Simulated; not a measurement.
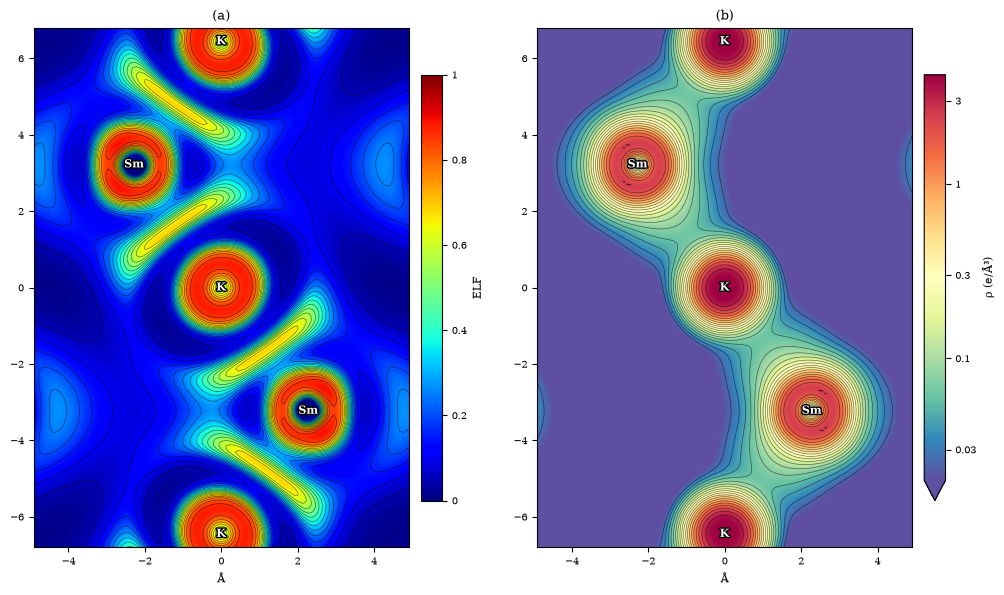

The picture shows: K2Sm. (a) ELF; (b) valence charge density (pseudo) on the (011) plane of the conventional cell.

Space group Pn-3m; a structure generated by program, which may or may not match a known phase; computed without spin polarisation; no Hubbard U on the f states and no spin–orbit coupling.

Level of theory: DFT PBE, scalar-relativistic, plane waves, PAW; 4f electrons in the core of a trivalent norm-conserving potential.

Core electrons are replaced by pseudopotentials, and the valence fields are smoothed inside the atomic spheres.

### Interpret the plot.

- The plane passes through K and Sm nuclei.
- K–Sm (3.95 Å): ρ at the midpoint is about 0.07 e/Å³, with its minimum of 0.06 e/Å³ about 1.7 Å from K; the ELF peaks at about 0.70 between the atoms.
- Between the atoms the lowest density in this plane is 0.002 e/Å³.
- The features right at K and Sm lie inside the core regions, where the map follows smoothed inner orbitals and isn't to be read closely.

Run time: the PBE single point behind this (6 atoms in its input) took 1.8 min (wall time) on one thread of Arm Neoverse V1, with a peak memory of 1.3 GiB. The host was shared with other jobs. The program was a development build.
